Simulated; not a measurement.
# Electron–phonon scattering in TmGa3 (Pm-3m), part 2 of 5

Aim: how strongly do electrons couple to phonons in TmGa3 (Pm-3m), and what resistivity does that give?

DFT PBEsol, scalar-relativistic, plane waves, PAW, the trivalent lanthanide norm-conserving with 4f in the core.

So far. Step 2 (Relaxation): The largest force is now zero by symmetry and the largest stress component 0.0030 GPa, small enough for phonons. The relaxed cell has a = 4.162 Å (conventional setting).

**3. Lattice stability: q 2×2×2, k 4×4×4**

Couplings are defined for a stable lattice alone, so phonons come first.

input.yaml

```yaml
crystal:
  lattice:
    - [4.1619358433, 0.0, 0.0]
    - [0.0, 4.1619358433, 0.0]
    - [0.0, 0.0, 4.1619358433]
  atoms:
    - { symbol: Tm, position: [0.0, 0.0, 0.0] }
    - { symbol: Ga, position: [0.0, 0.5, 0.5] }
    - { symbol: Ga, position: [0.5, 0.0, 0.5] }
    - { symbol: Ga, position: [0.5, 0.5, 0.0] }
kpoints:
  mp_grid: { grid: [4, 4, 4] }
hamiltonian:
  xc: pbesol
  pseudopotentials:
    kind: paw
    paw: { Tm: "pseudopotentials/pbe/nc/lanthanide_3plus/Tm.nc.paw" }
scf:
  occupations: { method: methfessel_paxton, width: 0.2 }
output:
  eigenvalues: true
phonons:
  method: dfpt
  qmesh: [2, 2, 2]
  temperatures: { t_max: 1000, t_step: 50 }
  qpath:
    path:
      - [[0.0, 0.0, 0.0], [0.0, 0.5, 0.0], [0.5, 0.5, 0.0], [0.0, 0.0, 0.0], [0.5, 0.5, 0.5], [0.0, 0.5, 0.0]]
      - [[0.5, 0.5, 0.5], [0.5, 0.5, 0.0]]
    npoints: 10
```

On the command line:

```
$ dft run input.yaml --threads 4 --pin off --max-ram 10240MiB --backend cpu --events-out ev --progress --plain --runs-dir out
```

Numbers of over 12 decimals in the logs are rounded to 6 here.

Output:

```text
[...]
Crystal: 4 atoms, lattice volume = 72.092 Å³
Basis set: ecut = 680.284656 eV, 2945 PW (Γ), exchange–correlation on 72×72×72 points (8 copies of the dense FFT grid, shifted against one another)
Bands: 30, of which v1, the nominal top of the filled ones, is band 25 counted from 1 (24 counted from 0)
Symmetry: 48 space group operations
k-points: 10 of 64
[...]
SCF iter   1: F=—  HF=-12477.715399 eV  |F-HF|=—  |Δ(HF+E_count)|=         —  Δρ=4.30e-2  dr2=2.46e0  ethr=3.10e-3  ⟨swp⟩=5.5  Hψ=1142  notcnv=0
[...]
SCF iter  10: F=-12476.864138 eV  HF=-12476.864138 eV  |F-HF|=5.46e-12  |Δ(HF+E_count)|=  7.28e-12  S|Δr|=    0.00e0  Δρ=1.31e-7  dr2=8.39e-12  ethr=1.00e-12  ⟨swp⟩=7.6  Hψ=1960  notcnv=0
SCF 1 converged in 10 iterations: F = -12476.864138 eV  dr2 = 8.39e-12
[...]
SCF iter   2: F=-12476.864138 eV  HF=-12476.864138 eV  |F-HF|=1.09e-11  |Δ(HF+E_count)|=   9.50e-9  S|Δr|=    0.00e0  Δρ=1.25e-7  dr2=5.80e-12  ethr=1.00e-12  ⟨swp⟩=4.1  Hψ=1643  notcnv=0
SCF 2 converged in 2 iterations: F = -12476.864138 eV  dr2 = 5.80e-12
[...]
phonons: the bands overlap, so this run is a metal and interpolates without the dipole-dipole term. If the crystal is really an insulator or semiconductor, its LO-TO splitting is missing
NSCF: frozen V_eff on 10 k-points
[...]
DFPT response loops at q = (0, 0, 0) (fractional): preconditioner auto → Kerker (q_TF=auto, 2.567 Å⁻¹) (partly filled bands, converged f_vac=0.000); β = 1.00, the filter's whole step (`scf.mixing.beta` (0.50) is not read by the response loops under this deck's `scf.mixing.preconditioner`; to damp them name `kerker` or `kerker_dos`, under which they read `scf.mixing.beta`, and type it under 1.00, their step now; both keys bind the ground state too); Broyden in place of MSR1
[...]
SCF converged after 10 iterations
Stability not checked: this state was not tested for a lower state beside it, because cold or Methfessel-Paxton smearing, or corrected tetrahedra, fill the levels in a way that the test cannot read (fill_not_monotonic; see scf.lower_state_search)
Free energy (F): -12476.864138 eV
[...]
Internal energy: -12476.854636 eV  (E = F + TS)
E sigma→0 (E₀):  -12476.861763 eV
Entropy (-TS):   -0.009502 eV (-2.376 meV/atom)
Fermi energy:    12.228705 eV
[...]
--- Band table (eV; the first three rows and the last of 10) ---
  k-point 0: bands = [... 21 lower, 8.6158, 10.4726, 10.4726, 10.4726, 14.8062, 14.8062, 14.8062, 15.0632, ... 1 higher]
  k-point 1: bands = [... 21 lower, 9.1080, 10.4294, 10.4294, 11.9684, 13.1816, 13.9436, 13.9436, 14.9206, ... 1 higher]
  k-point 2: bands = [... 21 lower, 10.3232, 10.3232, 10.5462, 10.6920, 13.8242, 13.8242, 14.4434, 14.8002, ... 1 higher]
  k-point 9: bands = [... 21 lower, 6.2824, 7.8389, 9.6301, 9.6301, 9.6301, 14.2329, 16.4177, 16.4177, ... 1 higher]
--- Phonons (Γ-DFPT): 3 representative perturbations + reference (Σ response iterations 9) ---
  ASR residual: 1.288e-4 → 0.000e0 eV/Å²; symmetrization residual: 7.293e-6 eV/Å²
  ASR residual per site (eV/Å²): 1.29e-4 1.14e-5 1.14e-5 1.14e-5
  Γ frequencies (cm⁻¹): 0.00 0.00 0.00 94.33 94.33 94.33 145.24 145.24 145.24 191.76 191.76 191.76
--- Phonons (arbitrary-q DFPT): 4 irreducible q on the 2×2×2 mesh ---
  q = [0.0000, 0.0000, 0.0000] (star 1, of the zone-centre solve; hermiticity 1.56e-6, symmetrization 1.62e-11): -0.00 -0.00 -0.00 94.33 94.33 94.33 145.24 145.24 145.24 191.76 191.76 191.76
  q = [0.0000, 0.0000, -0.5000] (star 3, 7 solved perturbations in 171 linear systems a pass and spin channel, the states on 27 of 64 k-point pairs; hermiticity 2.13e-6, symmetrization 2.45e-9): 78.79 78.79 92.44 92.44 104.02 117.45 121.60 152.45 152.63 152.63 175.93 175.93
[...]
sum rule: each row above includes the acoustic sum rule's correction from the zone centre's row sums; it moved no ω² by more than (0.46 cm⁻¹)²
  mesh force constants: q→R imaginary residual 1.54e-17; ASR residual 1.288e-4 → 0.000e0 eV/Å²; symmetrization residual 5.329e-15 eV/Å²
  interpolated dispersion: 62 rows × 12 modes
  density of states and harmonic sums: on the 16×16×16 q-mesh, interpolated from the force constants of a 2×2×2 supercell (no non-analytic term)
  largest difference from the sums on the solved wave vectors: F 2.30e-1 eV, S 3.02e-4 and C_V 7.33e-5 eV/K
  zero-point energy: 0.088559 eV/cell   skipped modes (ω ≤ 0): 43, of them read as no rigid motion or as one in doubt: 40 (1.604e-1 modes/cell left out, lowest -53.14 cm⁻¹)   left out of the sums: 1.34e-2 of the cell's modes: C_V's classical limit lies that fraction below 3 k_B per atom; for a crystal, a wire or a layer, F and S can be off by more, and a phonons.interpolated_qmesh denser along its periods is the remedy for the sampling
```

Run time: 69 s. Hardware: 4 threads of Arm Neoverse V1, shared host; peak memory 0.71 GiB; 4.4 min of CPU time.

In the SCF lines HF is the Harris–Foulkes energy and dr2 the Hartree energy of the density residual, in eV; the loop may stop once dr2 is under the threshold and the program's other checks hold. Hψ counts applications of the Hamiltonian.

Numbers from this step:

```
share of imaginary modes in the plain interpolation between solved wavevectors : 0.0134
highest frequency, solved or plainly interpolated                              : 203.9 cm⁻¹
```

Solved on the 2×2×2 mesh alone; all other wavevectors are interpolated. The phonon branches at the labelled points (cm⁻¹):

| point | branch 1 | branch 2 | branch 3 | branch 4 | branch 9 | branch 10 | branch 11 | branch 12 |
| --- | --- | --- | --- | --- | --- | --- | --- | --- |
| Γ | 0 | 0 | 0 | 94 | 145 | 192 | 192 | 192 |
| X | 79 | 79 | 92 | 92 | 153 | 153 | 176 | 176 |
| M | -53 | 59 | 83 | 83 | 133 | 182 | 182 | 189 |
| Γ | 0 | 0 | 0 | 94 | 145 | 192 | 192 | 192 |
| R | -40 | -40 | 58 | 69 | 140 | 204 | 204 | 204 |
| X | 79 | 79 | 92 | 92 | 153 | 153 | 176 | 176 |
| jump to R | -40 | -40 | 58 | 69 | 140 | 204 | 204 | 204 |
| M | -53 | 59 | 83 | 83 | 133 | 182 | 182 | 189 |

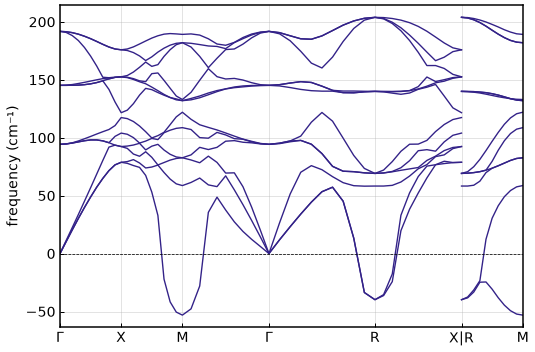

Phonon branches along the path.

Lowest modes at the softest wavevector of the mesh. The modes at q = (0.000, 0.500, 0.500) (shares of kinetic energy by element, %) (negative means imaginary):

```
mode  frequency (cm⁻¹)  Tm %  Ga %
   1             -53.1     0   100
   2              58.7     0   100
   3              82.7    74    26
   4              82.7    74    26
   5             108.7     0   100
   6             122.0   100     0
```

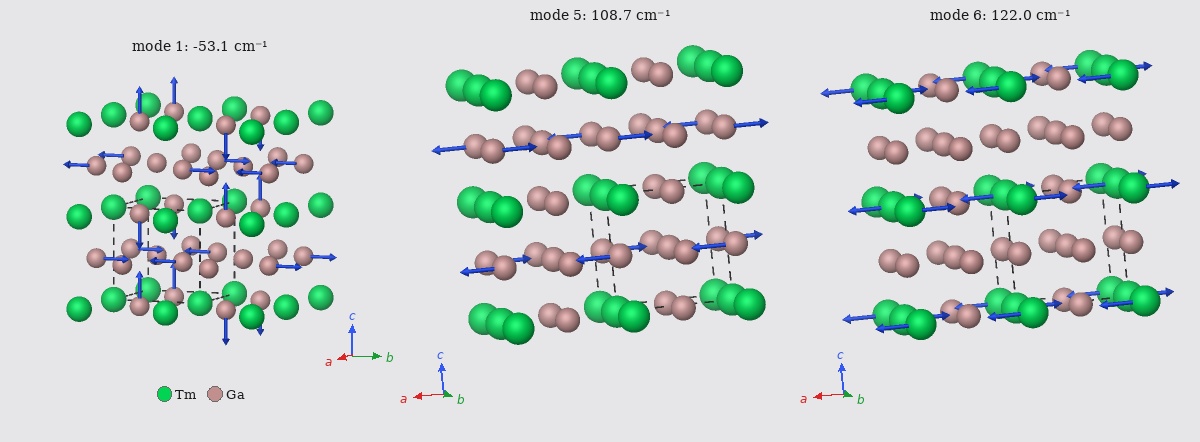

Displacement patterns of modes 1, 5 and 6 at q = (0.000, 0.500, 0.500); arrows are exaggerated. 2×2×2 cells are drawn. Some periodic images of atoms are drawn too.

Among the solved wavevectors the lowest mode, translations apart, is -53.1 cm⁻¹, imaginary.

**4. Phonons by linear response: q 2×2×2, k 6×6×6**

An imaginary mode on so few k-points may come from the sampling, so the phonons are repeated with another k mesh.

Edit input.yaml of step 3 so:

```diff
@@ -11,3 +11,3 @@
 kpoints:
-  mp_grid: { grid: [4, 4, 4] }
+  mp_grid: { grid: [6, 6, 6] }
 hamiltonian:
```

Output:

```text
[...]
Crystal: 4 atoms, lattice volume = 72.092 Å³
Basis set: ecut = 680.284656 eV, 2945 PW (Γ), exchange–correlation on 72×72×72 points (8 copies of the dense FFT grid, shifted against one another)
Bands: 30, of which v1, the nominal top of the filled ones, is band 25 counted from 1 (24 counted from 0)
Symmetry: 48 space group operations
k-points: 20 of 216
[...]
SCF iter   1: F=—  HF=-12477.758770 eV  |F-HF|=—  |Δ(HF+E_count)|=         —  Δρ=4.41e-2  dr2=2.69e0  ethr=3.10e-3  ⟨swp⟩=5.3  Hψ=2370  notcnv=0
[...]
SCF iter  10: F=-12476.839995 eV  HF=-12476.839995 eV  |F-HF|=3.64e-12  |Δ(HF+E_count)|=  9.28e-11  S|Δr|=    0.00e0  Δρ=8.47e-8  dr2=4.63e-12  ethr=1.00e-12  ⟨swp⟩=7.8  Hψ=4032  notcnv=0
the search or the solves at the SCF's close seem to have found levels that the self-consistency loop had missed (the run counts 2). By its estimate they hold under 1e-12 electrons; where the run keeps them, the occupations were computed again with them
SCF 1 converged in 10 iterations: F = -12476.839995 eV  dr2 = 4.63e-12
[...]
SCF iter   2: F=-12476.839995 eV  HF=-12476.839995 eV  |F-HF|=5.46e-12  |Δ(HF+E_count)|=   1.96e-7  S|Δr|=    0.00e0  Δρ=9.71e-8  dr2=4.09e-12  ethr=1.00e-12  ⟨swp⟩=6.7  Hψ=3096  notcnv=0
SCF 2 converged in 2 iterations: F = -12476.839995 eV  dr2 = 4.09e-12
[...]
SCF converged after 10 iterations
[...]
Free energy (F): -12476.839995 eV
[...]
Internal energy: -12476.843594 eV  (E = F + TS)
E sigma→0 (E₀):  -12476.840895 eV
Entropy (-TS):   0.003599 eV (0.900 meV/atom)
Fermi energy:    12.118205 eV
[...]
--- Band table (eV; the first three rows and the last of 20) ---
  k-point 0: bands = [... 21 lower, 8.6167, 10.4537, 10.4537, 10.4537, 14.8599, 14.8599, 14.8599, 15.0460, ... 1 higher]
  k-point 1: bands = [... 21 lower, 8.8348, 10.4446, 10.4446, 11.3103, 14.2357, 14.2357, 14.2664, 14.9171, ... 1 higher]
  k-point 2: bands = [... 21 lower, 9.4959, 10.3794, 10.3794, 12.2202, 12.7319, 13.8352, 13.8352, 15.0395, ... 1 higher]
  k-point 19: bands = [... 21 lower, 6.2668, 7.7842, 9.6360, 9.6360, 9.6360, 14.2690, 16.4930, 16.4930, ... 1 higher]
[...]
ASR residual: 1.210e-4 → 0.000e0 eV/Å²; symmetrization residual: 1.182e-5 eV/Å²
  ASR residual per site (eV/Å²): 1.21e-4 7.69e-6 7.69e-6 7.69e-6
[...]
--- Phonons (arbitrary-q DFPT): 4 irreducible q on the 2×2×2 mesh ---
[...]
interpolated dispersion: 62 rows × 12 modes
[...]
zero-point energy: 0.095469 eV/cell   skipped modes (ω ≤ 0): 3   left out of the sums: 6.10e-5 of the cell's modes: C_V's classical limit lies that fraction below 3 k_B per atom; for a crystal, a wire or a layer, F and S can be off by more, and a phonons.interpolated_qmesh denser along its periods is the remedy for the sampling
```

Run time: 2.3 min. Hardware: 4 threads; peak memory 1 GiB.

This step gave:

- zero point energy: 0.09547 eV/cell
- share of imaginary modes in the plain interpolation between solved wavevectors: 0
- highest frequency, solved or plainly interpolated: 193.6 cm⁻¹
- Debye temperature (second moment): 250 K

Solved on the 2×2×2 mesh alone; all other wavevectors are interpolated. The phonon branches at the labelled points (cm⁻¹):

```csv
point,branch 1,branch 2,branch 3,branch 4,branch 9,branch 10,branch 11,branch 12
Γ,0,0,0,100,138,190,190,190
X,82,82,95,95,155,158,174,174
M,73,97,97,107,147,182,182,182
Γ,0,0,0,100,138,190,190,190
R,44,44,83,83,137,194,194,194
X,82,82,95,95,155,158,174,174
jump to R,44,44,83,83,137,194,194,194
M,73,97,97,107,147,182,182,182
```

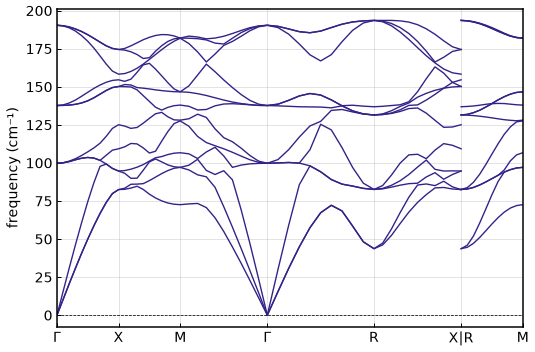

Phonon branches along the path.

Lowest modes at the softest wavevector of the mesh. The modes at q = (0.500, 0.500, 0.500) (shares of kinetic energy by element, %):

```csv
mode,frequency (cm⁻¹),Tm %,Ga %
1,43.7,0,100
2,43.7,0,100
3,82.6,68,32
4,82.6,68,32
5,82.6,68,32
6,131.5,0,100
```

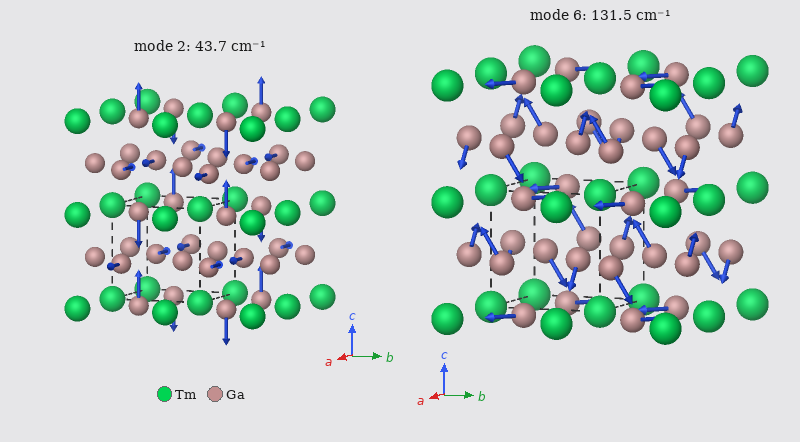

Displacement patterns of modes 2 and 6 at q = (0.500, 0.500, 0.500); arrows are exaggerated. 2×2×2 cells are drawn. Some periodic images of atoms are drawn too.

Among the solved wavevectors the lowest mode, translations apart, is 43.7 cm⁻¹, so these are real on this k mesh.

(Continued in part 3 of 5.)

[Logs are printed without paths, hosts, clocks, repeated set-up lines and the standing remarks that a program may print on its own settings, such as how far it seeks lower states.]

[Hosts, paths, dates, database ids (printed as entryN), source tags and the programs' standing remarks are cut or masked in the printed files.]
